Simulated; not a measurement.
Single-point calculation, with input and output: AlN

AlN (Cm, 2 atoms in the cell), computed with DFT PBE, scalar-relativistic, plane waves, PAW, no spin polarisation.

The structure derives from a Materials Project entry. It belongs to a series of runs on one base structure; here: atom 1 (Al) moved by (-0.200, -0.200) A along x and z. Figures and captions count atoms from 1; the log counts them from 0 in places.

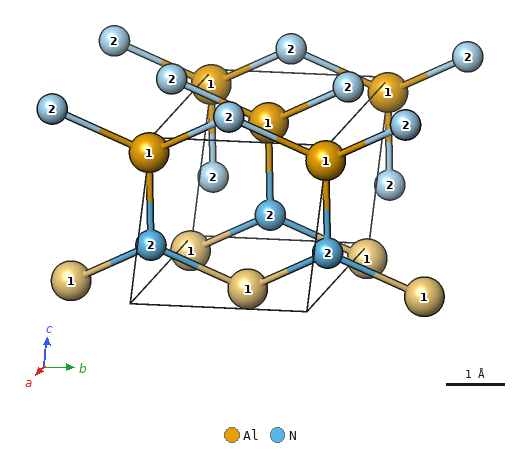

**Figure 1.** The input geometry (ball-and-stick view of the cell 2 times as large as that of the calculation, set on its symmetry axes, seen slightly off an axis; neighbours outside the cell are drawn fainter; atoms are numbered from 1 in the order of the input). An atom can appear more than once, as a periodic image.

## The input
```yaml
crystal:
  lattice:
    - [0.0, 2.2015871043, 2.2015871043]
    - [2.2015871043, 0.0, 2.2015871043]
    - [2.2015871043, 2.2015871043, 0.0]
  atoms:
    - { symbol: Al, position: [0.0, -0.0908435554, 0.0] }
    - { symbol: "N", position: [0.75, 0.75, 0.75] }
basis:
  ecutwfc: 420
kpoints:
  mp_grid: { grid: [10, 10, 10] }
hamiltonian:
  xc: pbe
scf:
  occupations: { method: gaussian, width: 0.05 }
output:
  forces: true
  stress: true
  eigenvalues: true
  write_density: true
  write_potential: true
  elf: true
  volumetric_format: npy
```

Hardware: 2 threads of Intel Xeon (Sapphire Rapids), 32 GiB of memory available, shared host.

Launched with:
```bash
dft run input.yaml --threads 2 --pin off --max-ram 5120MiB --backend cpu --events-out ev --progress --plain --runs-dir out
```

## What the program printed
```
Engine: dft, x86_64-unknown-linux-gnu
Pseudopotentials: kind: paw
Pseudopotential: Al, paw, valence charge 3, recommended cutoff 420 eV (normal), Al.paw
Pseudopotential: N, paw, valence charge 5, recommended cutoff 420 eV (normal), N.paw
Functional definition: PBE
  parameter kappa = 0.804
  parameter beta = 0.06672455060314922
  exchange = pbe_x(kappa = kappa, mu = beta*pi^2/3)
  correlation = pbe_c(beta = beta)
Crystal: 2 atoms, lattice volume = 21.342 Å³
Basis set: ecut = 420 eV, 411 PW (Γ), exchange–correlation on 48×48×48 points (8 copies of the dense FFT grid, shifted against one another)
Bands: 8, of which v1, the nominal top of the filled ones, is band 4 counted from 1 (3 counted from 0)
Symmetry: 2 space group operations
Space group: Cm (ITA 8), of the structure as read, at distance tolerance 2.8e-5 Å
k-points: 282 of 1000 (time reversal used)
Non-local potential: Al, projectors of the file, l = 0: 2, l = 1: 2, l = 2: 1
Non-local potential: N, projectors of the file, l = 0: 2, l = 1: 2, l = 2: 1
PAW form: soft (Blöchl's): semilocal exchange-correlation on the pseudo side does not see the compensation charge
PAW one-centre angular grid: Al, 110 points (default); XC on 64 Gauss nodes
PAW one-centre angular grid: N, 110 points (default); XC on 64 Gauss nodes
Initial density: superposition of atomic densities (neutral atoms: chi_scale 0, normalization atom), corrected by the library's trained network
Initial wavefunctions: pseudopotential atomic-orbital guess
Functional: x = pbe(κ = 0.804, μ = 0.2195149727645171), c = pbe(β = 0.06672455060314922)
SCF iter   1: F=—  HF=-923.627147 eV  |F-HF|=—  |Δ(HF+E_count)|=         —  Δρ=1.28e-3  dr2=1.78e-4  ethr=1.77e-3  ⟨swp⟩=5.0  Hψ=16679  notcnv=0
preconditioner: auto → none  [insulator: Δε(μ)=2.620 eV  Ē_g=15.056 eV  σ=0.050 eV  W_gap=1.00  n_scr=0 (ndim 8)  ℏωp=22.7 eV  f_vac=0.000  D(μ)=0.00/eV (n_scr^D=0)  ε∞_Penn≈3.3]
SCF iter   2: F=—  HF=-923.627391 eV  |F-HF|=—  |Δ(HF+E_count)|=   2.43e-4  Δρ=5.74e-4  dr2=3.64e-5  ethr=2.23e-6  ⟨swp⟩=2.0  Hψ=5077  notcnv=0
SCF iter   3: F=—  HF=-923.627472 eV  |F-HF|=—  |Δ(HF+E_count)|=   8.20e-5  Δρ=3.10e-4  dr2=1.58e-5  ethr=4.55e-7  ⟨swp⟩=2.0  Hψ=3196  notcnv=0
SCF iter   4: F=—  HF=-923.627472 eV  |F-HF|=—  |Δ(HF+E_count)|=   3.02e-7  Δρ=4.38e-5  dr2=1.80e-7  ethr=1.98e-7  ⟨swp⟩=2.5  Hψ=3233  notcnv=0
iter 5 did not close the SCF: its close was put off for the readings that it lacked (scf_convergence_deferred on its scf_iter line)
SCF iter   5: F=-923.627472 eV  HF=-923.627472 eV  |F-HF|=2.56e-8  |Δ(HF+E_count)|=   2.68e-7  Δρ=1.06e-5  dr2=8.44e-9  ethr=2.25e-9  ⟨swp⟩=2.3  Hψ=3364  notcnv=0
SCF iter   6: F=-923.627472 eV  HF=-923.627472 eV  |F-HF|=6.99e-10  |Δ(HF+E_count)|=   2.71e-8  Δρ=1.96e-6  dr2=2.57e-10  ethr=1.06e-10  ⟨swp⟩=4.3  Hψ=10088  notcnv=0
SCF 1 converged in 6 iterations: F = -923.627472 eV  dr2 = 2.57e-10
  greatest PAW one-centre occupation: 0.792 electrons in one spin orbital (limit 2), on the N atom at site 1 (counted from 0), in its partial waves of l = 0
```

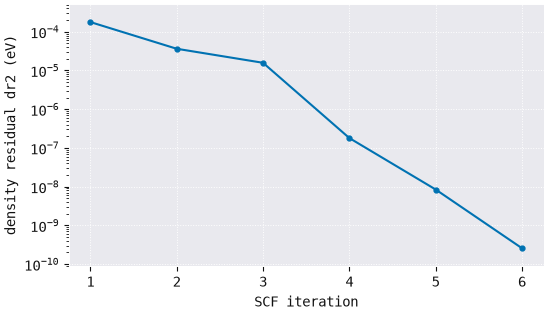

**Figure 2.** Convergence of the self-consistent field: density residual dr2 against the SCF iteration. The residual falls at every step.

```
SCF converged after 6 iterations
Free energy (F): -923.627472 eV
Harris-Foulkes:  -923.627472 eV  (|F-HF|=6.99e-10)
Internal energy: -923.627472 eV  (E = F + TS)
E sigma→0 (E₀):  -923.627472 eV
Fermi energy:    8.650314 eV
--- Per-component energies (eV) ---
  E_band       = 13.588233
  E_kinetic    = 159.406183
  E_local      = -228.320690  (includes V_loc(G=0)·N_el)
  E_nonlocal   = 55.982475
  E_hartree    = 78.852135
  E_xc         = -101.695246
  E_vxc        = -107.744585  (∫ρ·V_xc dr)
  E_paw        = -595.333864  (= ΣΔE_a)
  E_vpaw       = -23.439530  (= ΣTr[D̂ρ^β])
  E_aug_tail   = 0.000097  (compensation charges beyond the density's cutoff)
  E_ewald      = -292.518563
  E_smearing   = -0.000000  (= −TS)
  E_closure    = 0.000000  (closes the sum)
  Σ components = -923.627472   (vs F -923.627472, Δ=0.00e0)
--- Forces (eV/Å), atoms counted from 1 ---
  atom   1  Al     3.10159948     2.41099915     3.10159948
  atom   2  N     -3.10160016    -2.41100270    -3.10160016
  max |Σ_I F_I| component: 3.55e-6 eV/Å
--- Stress (GPa, compression-positive) ---
        6.659799      15.146763      10.303107
       15.146560      15.442026      15.146560
       10.303107      15.146763       6.659799
  P = ⅓ Tr σ = 9.5872 GPa (95.872 kbar)
--- Band table (eV; the first three rows and the last of 282) ---
  k-point 0: bands = ["-8.1389", "5.9681", "6.6975", "7.3423", "10.5287", "19.0059", "19.0595", "19.2543"]
  k-point 1: bands = ["-7.9978", "5.6085", "6.2774", "7.2305", "11.1873", "18.2656", "19.1467", "19.7342"]
  k-point 2: bands = ["-7.5971", "4.2224", "6.0313", "7.0676", "12.3029", "17.4172", "18.9096", "19.6691"]
  k-point 281: bands = ["-6.1360", "0.7009", "6.2705", "6.7618", "13.5652", "15.9462", "17.7252", "18.0912"]
```

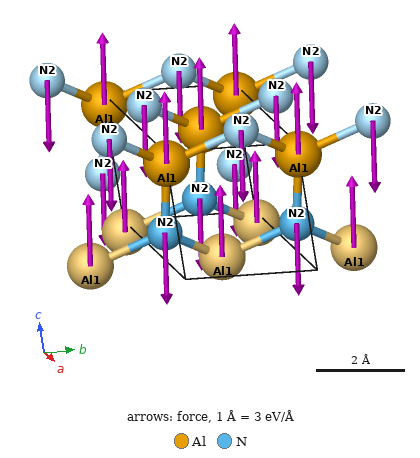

**Figure 3.** Forces on the atoms as pink arrows (ball-and-stick view of the cell 2 times as large as that of the calculation, set on its symmetry axes, seen slightly off an axis; neighbours outside the cell are drawn fainter; atoms are numbered from 1 in the order of the input). The largest act on N2 (5.01 eV/Å); Al1 (5.01 eV/Å). The geometry is not a stationary point of this energy.

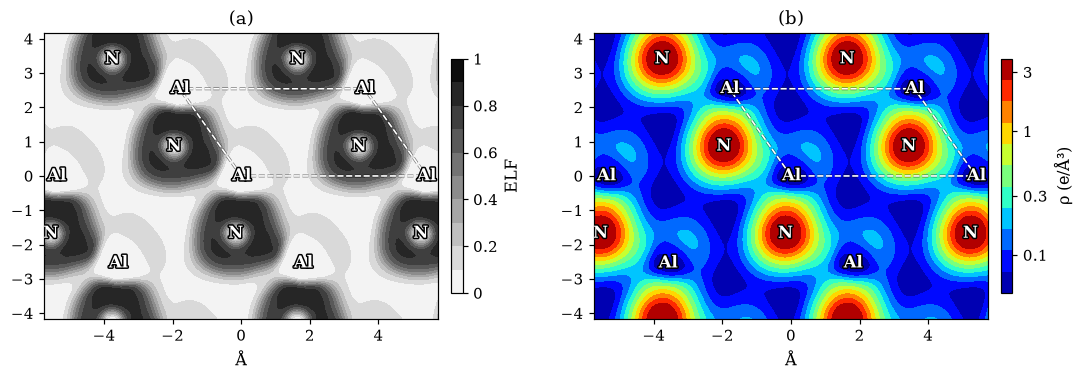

**Figure 4.** (a) electron localisation function; (b) valence pseudo-density on the (010) plane of the conventional cell. Atoms in the plane: Al and N. Al–N (1.68 Å): the density is about 0.97 e/Å³ at the midpoint; the ELF is about 0.85 at the midpoint. Away from the nuclei the density in this plane falls to 0.05 e/Å³ at its lowest. Core electrons are frozen (PAW), so the fields are smoothed inside the atomic spheres.

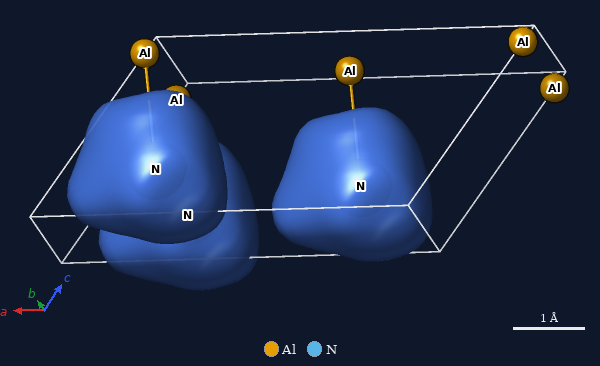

**Figure 5.** Isosurface of the electron localisation function at 0.65 (blue), seen at an oblique angle. Only the valence region is drawn (cores and ρ < 0.01 e/Å³ removed). Sticks mark near contacts. The outline is the cell set on symmetry axes. Profiles from the grid: Al–N (1.68 Å): the ELF is about 0.85 at the midpoint. Al–N (1.93 Å): the ELF is about 0.85 at the midpoint.

## Results in brief

| quantity | value |
| --- | --- |
| outcome | converged |
| space group (tolerance 0.01 Å) | Cm (8) |
| electrons treated | 8 |
| free energy | −923.6275 eV |
| Fermi energy | 8.650 eV |
| gap on the k-point mesh | 2.62 eV |
| pressure | 9.59 GPa |
| largest force (length of the vector) | 5.005 eV/Å |
| wall time | 2.5 s (CPU time 4.7 s) |
| peak memory | 0.42 GiB |
